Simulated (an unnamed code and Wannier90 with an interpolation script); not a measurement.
# Density of states of GaAs: r²SCAN and G₀W₀

GaAs in the cubic space group F4̄3m; a = 5.654 Å. r²SCAN levels and G₀W₀ quasiparticle levels, both computed with the unnamed code and interpolated to a dense mesh through Wannier functions; each level is drawn as a Gaussian (σ = 0.27 eV), and only the bands next to the gap are shown, the empty ones as far up as the interpolation can be trusted.

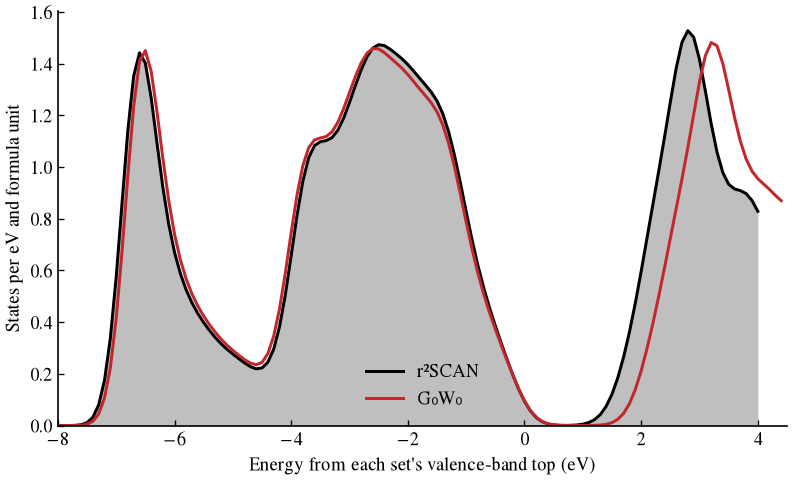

The quasiparticle correction widens the gap from 1.01 to 1.52 eV. The filled bands in the plot are 6.99 eV wide in r²SCAN and 6.92 eV in G₀W₀. Basis and mesh are finite, so the G₀W₀ gap isn't fully converged. It also depends on the r²SCAN levels that it starts from.

Measured cost of this study's runs, whether or not they are used above (r2SCAN, GaAs, 2 atoms), on shared hosts:

| program | run | k-mesh | cutoff | empty bands | screening cutoff | frequencies | hardware | wall time |
| --- | --- | --- | --- | --- | --- | --- | --- | --- |
| unnamed code | G0W0 | 6×6×6 | 500 eV | 207 | 160 eV | contour deformation | 14 threads of Arm Neoverse V2 | 75 s |

Each time is that of one step. Some steps read the files of earlier runs, which need not all be listed here.
